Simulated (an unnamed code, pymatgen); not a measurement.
# Lattice constants of WSi₂: measured and computed

WSi₂, tetragonal, space group I4/mmm (No. 139); a = 3.214 Å and c = 7.830 Å, as measured (the cell is taken from the Crystallography Open Database). The cell and the atoms were relaxed at zero pressure with eight functionals in the unnamed code.

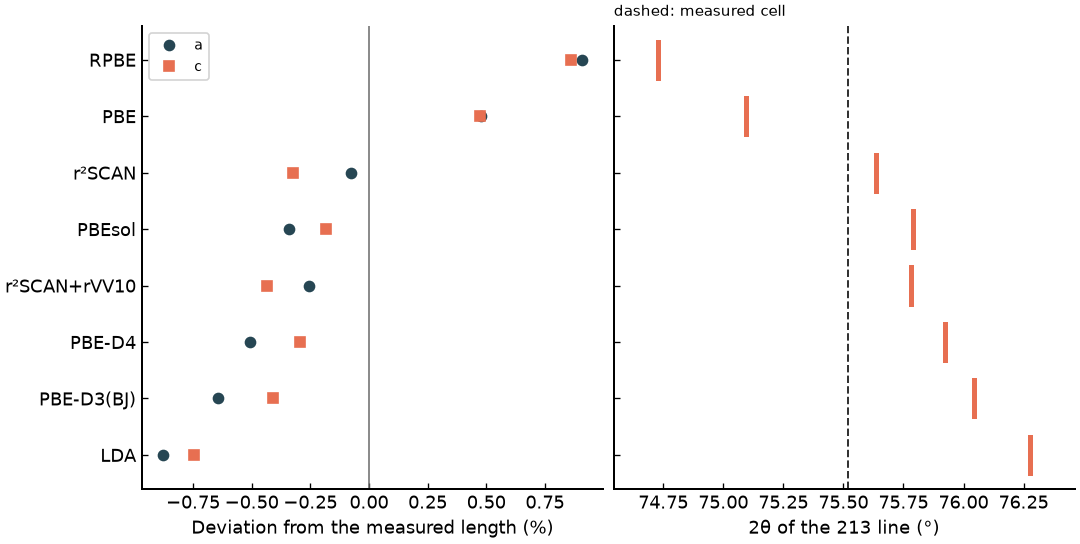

r²SCAN comes closest to the measured volume (−0.5 %); LDA gives the smallest cell (−2.5 %) and RPBE the largest (+2.7 %). LDA, PBEsol and PBE follow in their usual order: LDA binds most strongly, PBE least. The dispersion correction in PBE-D3(BJ) makes the cell's volume 3.1 % smaller than with PBE alone. In a powder pattern that matters: with Cu Kα radiation (1.5418 Å) the (213) line stands at 75.52° for the measured cell and between 74.73° and 76.28° for the computed ones. The computed cells leave out thermal expansion and zero-point motion, which usually make a real cell slightly larger; the temperature of the measurement isn't recorded.

| functional | a (Å) | c (Å) | volume (%) |
| --- | --- | --- | --- |
| measured | 3.214 | 7.830 |  |
| LDA | 3.186 | 7.771 | −2.5 |
| PBE-D3(BJ) | 3.193 | 7.798 | −1.7 |
| PBE-D4 | 3.198 | 7.807 | −1.3 |
| r²SCAN+rVV10 | 3.206 | 7.796 | −0.9 |
| PBEsol | 3.203 | 7.816 | −0.9 |
| r²SCAN | 3.211 | 7.805 | −0.5 |
| PBE | 3.229 | 7.867 | +1.4 |
| RPBE | 3.243 | 7.897 | +2.7 |

Run times and hardware (Si2W), all on 4 threads of Arm Neoverse V2, shared host:

| program | run | level | atoms | k-mesh | cutoff | wall time |
| --- | --- | --- | --- | --- | --- | --- |
| pymatgen | X-ray powder pattern | – | – | – | – | 1.2 s |
| unnamed code | cell relaxation | PBE | 3 | 14×14×14 | 420 eV | 8.4 s |
| unnamed code | cell relaxation | LDA | 3 | 14×14×14 | 420 eV | 8.9 s |
| unnamed code | cell relaxation | PBEsol | 3 | 14×14×14 | 420 eV | 6.4 s |
| unnamed code | cell relaxation | PBE-D3(BJ) | 3 | 14×14×14 | 420 eV | 11 s |
| unnamed code | cell relaxation | PBE-D4 | 3 | 14×14×14 | 420 eV | 8 s |
| unnamed code | cell relaxation | RPBE | 3 | 14×14×14 | 420 eV | 9.2 s |
| unnamed code | cell relaxation | r2SCAN | 3 | 14×14×14 | 500 eV | 16 s |
| unnamed code | cell relaxation | r2SCAN+rVV10 | 3 | 14×14×14 | 500 eV | 24 s |
